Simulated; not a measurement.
**Run report: Rh, single-point calculation**

System: Rh (I4/mmm, 2 atoms in the cell).
Method: DFT, LDA, plane waves, PAW, spin-polarised.

The structure derives from a Materials Project entry. Figures and captions count atoms from 1; the log counts them from 0 in places.

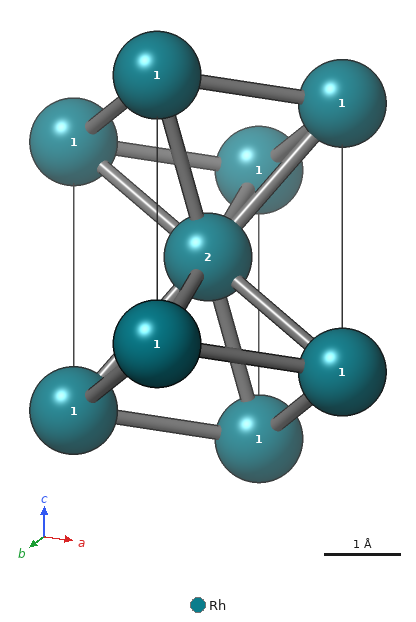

Fig. 1: The input geometry (ball-and-stick view of the reduced cell, seen at an oblique angle; atoms are numbered from 1 in the order of the input).

### Key numbers

```csv
quantity,value
outcome,converged
space group (tolerance 0.01 Å),I4/mmm (139)
electrons treated,34
free energy,−12557.2790 eV
Fermi energy,22.625 eV
gap on the k-point mesh,none (metallic)
net moment of the cell,0.00 μB
integrated absolute moment,0.00 μB
pressure,−5.77 GPa
largest force (length of the vector),under 0.001 eV/Å
hardware,"4 threads of Intel Xeon (Granite Rapids), 32 GiB of memory available, shared host"
wall time,3 s (CPU time 10 s)
peak memory,0.53 GiB
```

### Remarks

Settings chosen away from the usual ones: magnetization set to {"spin_polarized": true}. Warnings of the run: some starting moments were not kept.

### The input
```yaml
crystal:
  lattice:
    - [3.8197500149, 0.0, 1.0e-10]
    - [0.0, 3.8197500149, 0.0]
    - [-1.9098750075, 0.0, 1.8484190969]
  atoms:
    - { symbol: Rh, position: [0.0, 0.0, 0.0], spin: 0.2 }
    - { symbol: Rh, position: [0.5, 0.5, 0.0], spin: 0.2 }
basis:
  ecutwfc: 420
kpoints:
  mp_grid: { grid: [9, 9, 18] }
hamiltonian:
  xc: lda
scf:
  occupations: { method: gaussian, width: 0.1 }
output:
  forces: true
  eigenvalues: true
  stress: true
magnetization:
  spin_polarized: true
```

Launch command:
```bash
dft run input.yaml --threads 4 --pin off --max-ram 8192MiB --backend cpu --events-out ev --progress --plain --runs-dir out
```

### What the program printed
```
Engine: dft, x86_64-unknown-linux-gnu
Pseudopotentials: kind: paw
Pseudopotential: Rh, paw, valence charge 17, recommended cutoff 420 eV (normal), Rh.paw
Functional definition: SPW92
  exchange = slater_x
  correlation = pw_c
Crystal: 2 atoms, lattice volume = 26.969 Å³
Basis set: ecut = 420 eV, 529 PW (Γ)
Bands: 22, of which v1, the nominal top of the filled ones, is band 17 counted from 1 (16 counted from 0)
Symmetry: 16 space group operations
Space group: I4/mmm (ITA 139), of the structure as read, at distance tolerance 3.0e-5 Å
Magnetic group: BNS 139.531 (UNI 1191), of the structure as read, at distance tolerance 3.0e-5 Å
k-points: 250 of 1458
Non-local potential: Rh, projectors of the file, l = 0: 3, l = 1: 2, l = 2: 2, l = 3: 1
PAW form: soft (Blöchl's): semilocal exchange-correlation on the pseudo side does not see the compensation charge
PAW frozen core: Rh, regenerated for the run's functional, and the local potential with it (the file was generated under x = pbe(κ = 0.804, μ = 0.2195149727645171), c = pbe(β = 0.06672455060314922))
PAW one-centre angular grid: Rh, 590 points (default); XC on 64 Gauss nodes
Initial density: superposition of atomic densities (chi_scale 0.1, normalization cell)
Starting moments: Σ|m| = 0.4 μB on 2 of 2 sites
Initial wavefunctions: pseudopotential atomic-orbital guess
Functional: x = slater, c = lda
SCF iter   1: F=—  HF=-12559.168591 eV  |F-HF|=—  |Δ(HF+E_count)|=         —  Δρ=7.08e-2 (↑7.08e-2 ↓5.43e-2)  dr2=3.79e0  dr2_m=3.08e-2  M=0.022 μB ∫|m|=0.022 μB  β_m=0.30  ethr=3.10e-3  ⟨swp⟩=4.6  Hψ=42230  notcnv=0
Mixer restart at iter 1: flushing history
preconditioner: auto → none  [metal: Δε(μ)=0.003 eV  Ē_g=9.472 eV  σ=0.100 eV  W_gap=0.02  n_scr=6 (ndim 8)  ℏωp=30.3 eV  f_vac=0.000  D(μ)=1.98/eV (n_scr^D=20)  sad-step TF]
SCF iter   2: F=—  HF=-12557.921051 eV  |F-HF|=—  |Δ(HF+E_count)|=    1.25e0  Δρ=4.57e-2 (↑4.57e-2 ↓3.46e-2)  dr2=1.53e0  dr2_m=1.54e-2  M=0.019 μB ∫|m|=0.019 μB  β_m=0.54  ethr=3.10e-3  ⟨swp⟩=2.7  Hψ=20709  notcnv=0  defer=212
SCF iter   3: F=—  HF=-12557.283797 eV  |F-HF|=—  |Δ(HF+E_count)|=   6.37e-1  Δρ=7.18e-3 (↑6.42e-3 ↓7.18e-3)  dr2=1.57e-2  dr2_m=5.24e-4  M=0.008 μB ∫|m|=0.008 μB  β_m=0.76  ethr=3.10e-3  ⟨swp⟩=2.1  Hψ=17805  notcnv=0  defer=212
SCF iter   4: F=—  HF=-12557.278704 eV  |F-HF|=—  |Δ(HF+E_count)|=   5.09e-3  Δρ=5.68e-4 (↑5.32e-4 ↓5.68e-4)  dr2=3.21e-5  dr2_m=3.33e-5  M=0.002 μB ∫|m|=0.002 μB  β_m=0.88  ethr=4.62e-5  ⟨swp⟩=2.3  Hψ=24110  notcnv=0  defer=173
SCF iter   5: F=—  HF=-12557.278999 eV  |F-HF|=—  |Δ(HF+E_count)|=   2.94e-4  Δρ=2.53e-4 (↑1.34e-4 ↓2.53e-4)  dr2=3.40e-5  dr2_m=1.46e-6  M=0.000 μB ∫|m|=0.000 μB  β_m=0.94  ethr=9.43e-8  ⟨swp⟩=2.3  Hψ=18024  notcnv=0  defer=173
SCF iter   6: F=—  HF=-12557.279005 eV  |F-HF|=—  |Δ(HF+E_count)|=   6.73e-6  Δρ=3.65e-5 (↑3.65e-5 ↓2.46e-5)  dr2=6.58e-7  dr2_m=1.72e-8  M=0.000 μB ∫|m|=0.000 μB  β_m=0.92  ethr=9.43e-8  ⟨swp⟩=2.1  Hψ=17188  notcnv=0  defer=173
SCF iter   7: F=—  HF=-12557.279005 eV  |F-HF|=—  |Δ(HF+E_count)|=   3.68e-7  Δρ=5.40e-6 (↑5.40e-6 ↓4.57e-6)  dr2=7.39e-9  dr2_m=9.48e-10  M=0.000 μB ∫|m|=0.000 μB  β_m=0.84  ethr=1.93e-9  ⟨swp⟩=2.7  Hψ=18780  notcnv=0  defer=173
SCF iter   8: F=—  HF=-12557.279005 eV  |F-HF|=—  |Δ(HF+E_count)|=  3.97e-10  Δρ=1.53e-6 (↑8.70e-7 ↓1.53e-6)  dr2=9.63e-10  dr2_m=5.67e-11  M=0.000 μB ∫|m|=0.000 μB  β_m=0.90  ethr=2.17e-11  ⟨swp⟩=2.3  Hψ=18127  notcnv=0  defer=173
SCF iter   9: F=-12557.279005 eV  HF=-12557.279005 eV  |F-HF|=1.27e-11  |Δ(HF+E_count)|=  3.51e-10  Δρ=2.39e-7 (↑2.39e-7 ↓2.13e-7)  dr2=1.82e-11  dr2_m=3.71e-13  M=0.000 μB ∫|m|=0.000 μB  ethr=2.83e-12  ⟨swp⟩=2.1  Hψ=32162  notcnv=0
SCF 1 converged in 9 iterations: F = -12557.279005 eV  dr2 = 1.82e-11
  greatest PAW one-centre occupation: 1.000 electrons in one spin orbital (limit 2), on the Rh atom at site 1 (counted from 0), in its partial waves of l = 0
```

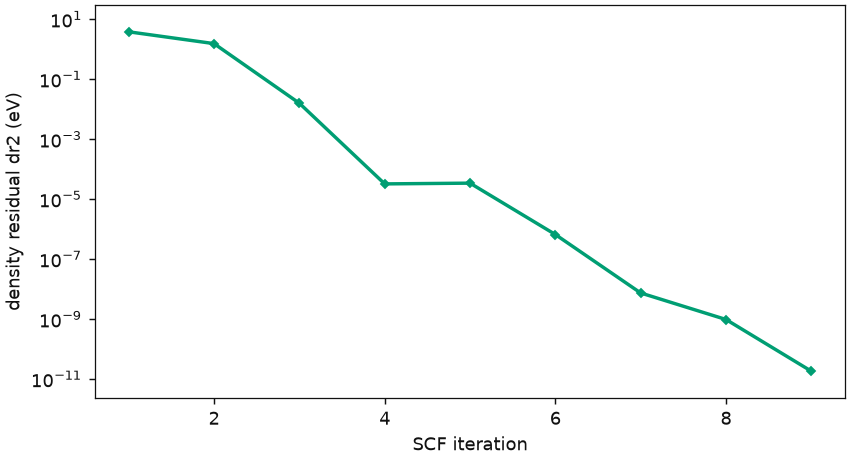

Fig. 2: Convergence of the self-consistent field: density residual dr2 against the SCF iteration. The residual falls almost steadily, with no more than small rises.

```
WARN: the starting moments were not kept: the SCF closed with an absolute magnetisation of 7.0e-7 μB, where they sum to 0.4 μB in size (2 sites). That is at most 0.1 of that sum. Measured as dr2_m measures the in/out step, that magnetisation stands 1.5e-13 eV from none, at or under the dr2_threshold of 1.0e-7 eV: it is no larger than a step whose dr2_m would equal this threshold. The system may hold no moment; this SCF shows only that its start led to no more than that. To try another start: raise the starting moments (crystal.atoms[].spin, magnetization.per_species, magnetization.initial_magnetization, or on a non-collinear deck that types none of these the spinor_matrix: blocks that start its atoms; where the total moment is fixed, keep their sum and leave initial_magnetization as it is; typed ones take the place of any that the run laid by itself, positive ones on a crystal's lanthanoids without a Hubbard term where scf.initial_density.shell_occupations: [] is typed) or, if the notice of its spin-set hold's release reads "site moments contracting" or "site moments show no strong build", lengthen the hold (scf.mixing.spin_hold: { on: { confirm: 4 } }). Each may lead to a state that holds a moment. A second SCF, from the converged charge density, with the starting moments and any scf.initial_density.shell_occupations laid on it anew, would have followed, and was not run: the deck does not ask for one (magnetization.retry_lost_moments is false, the default). To let it run, set magnetization.retry_lost_moments: true and run the deck again, where that key's refused combinations let it; where memory then withholds it, that run's warning says so.
SCF converged after 9 iterations
Magnetization: 0.0000 μB (17.0000 up, 17.0000 down)
Absolute magnetization: 0.0000 μB (∫|ρ↑−ρ↓|, with the PAW one-centre terms)
Spin contamination: 0.0000 ħ² per cell (⟨S²⟩ above its minimum at these occupations)
Per-site moments (μB) at R_I (Å): [(2.705968398534439e-7, 1.096371589575002), (2.7059683939059794e-7, 1.096371589575002)]
Free energy (F): -12557.279005 eV
Harris-Foulkes:  -12557.279005 eV  (|F-HF|=1.27e-11)
Internal energy: -12557.266904 eV  (E = F + TS)
E sigma→0 (E₀):  -12557.272955 eV
Entropy (-TS):   -0.012101 eV (-6.051 meV/atom)
Fermi energy:    22.624735 eV
--- Per-component energies (eV) ---
  E_band       = -163.647399
  E_kinetic    = 1147.993849
  E_local      = -3088.421623  (includes V_loc(G=0)·N_el)
  E_nonlocal   = 720.368234
  E_hartree    = 1080.742299
  E_xc         = -441.850465
  E_vxc        = -557.129648  (∫ρ·V_xc dr)
  E_paw        = -6927.594036  (= ΣΔE_a)
  E_vpaw       = -547.944439  (= ΣTr[D̂ρ^β])
  E_aug_tail   = 0.001488  (compensation charges beyond the density's cutoff)
  E_ewald      = -5049.751616
  E_core_change = 1.244964  (= ΣΔE_core)
  E_smearing   = -0.012101  (= −TS)
  E_closure    = 0.000000  (closes the sum)
  Σ components = -12557.279005   (vs F -12557.279005, Δ=0.00e0)
--- Forces (eV/Å), atoms counted from 1 ---
  atom   1  Rh    -0.00000000     0.00000000     0.00000000
  atom   2  Rh     0.00000000     0.00000000     0.00000000
  max |Σ_I F_I| component: 1.58e-29 eV/Å
--- Stress (GPa, compression-positive) ---
       -8.644625      -0.000000      -0.000000
       -0.000000      -8.644598       0.000000
       -0.000000       0.000000      -0.014933
  P = ⅓ Tr σ = -5.7681 GPa (-57.681 kbar)
--- Band table (eV; the first three rows and the last of 500) ---
  k-point 0 ↑: bands = ["-56.1642", "-56.0048", "-24.4141", "-23.9530", "-23.9193", "-23.6720", "-23.6720", "-23.6500", "14.4310", "16.1045", "16.4863", "19.3138", "19.3138", "19.6666", "21.3880", "21.8246", "23.2130", "23.4885", "23.7964", "25.6113", "34.7592", "35.9207"]
  k-point 1 ↑: bands = ["-56.1589", "-56.0048", "-24.3996", "-23.9544", "-23.9346", "-23.6818", "-23.6818", "-23.6746", "14.6082", "16.2330", "16.5978", "19.4018", "19.4018", "19.5398", "21.4364", "21.7044", "22.8931", "23.0512", "23.4891", "26.6102", "34.6259", "35.7599"]
  k-point 2 ↑: bands = ["-56.1437", "-56.0047", "-24.3577", "-23.9786", "-23.9579", "-23.7447", "-23.7099", "-23.7099", "15.1169", "16.5913", "16.9299", "19.1900", "19.6637", "19.6637", "21.3772", "21.5537", "21.5777", "22.6017", "23.4906", "28.2273", "34.2735", "35.2476"]
  k-point 249 ↓: bands = ["-56.0569", "-56.0394", "-24.2165", "-24.1748", "-23.9927", "-23.9293", "-23.8072", "-23.7737", "17.8287", "18.1399", "18.5790", "18.5958", "18.8289", "19.2896", "20.5359", "20.8062", "21.0243", "21.5196", "24.5624", "25.5863", "36.4089", "37.1752"]
```
